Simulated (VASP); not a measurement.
# Electron bands of CuI, by element

Marshite (CuI), cubic, space group F4̄3m (No. 216), with a = 6.063 Å. A TB-mBJ calculation by VASP (a plane-wave cutoff of 350 eV and 6 × 6 × 6 k-points). The size of the dots shows how much of each state lies on each element, as shares of the weight projected on atoms.

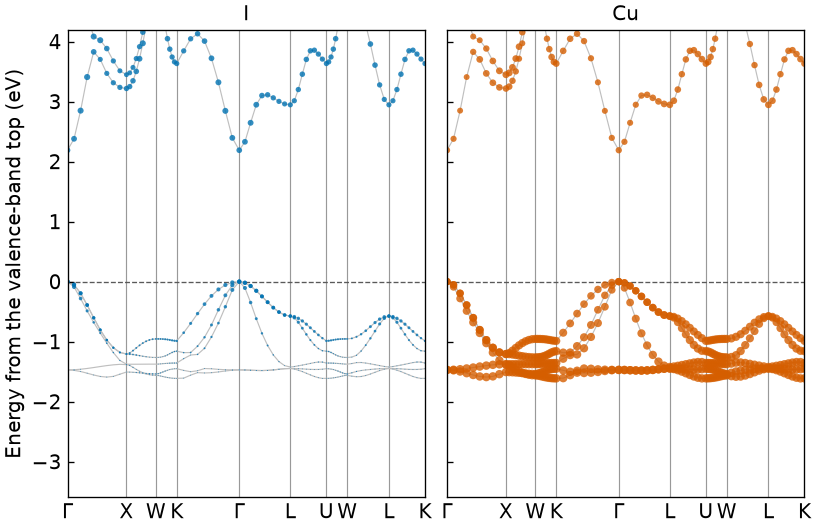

At the valence-band top, at Γ, 75 % of the weight lies on Cu and 25 % on I. At the conduction-band bottom, at Γ, 55 % of the weight lies on Cu and 45 % on I. Both band edges lie at Γ on this path. The gap is 2.19 eV and direct on this path, to within 0.01 eV. The run leaves out spin–orbit coupling, which for I splits and shifts bands noticeably.

Cost of the run (VASP, SCF and bands, TB-mBJ, CuI, 2 atoms, k-mesh 6×6×6, cutoff 350 eV): 25 s of wall time on 4 MPI ranks of Intel Xeon 6975P-C (Granite Rapids), shared host.
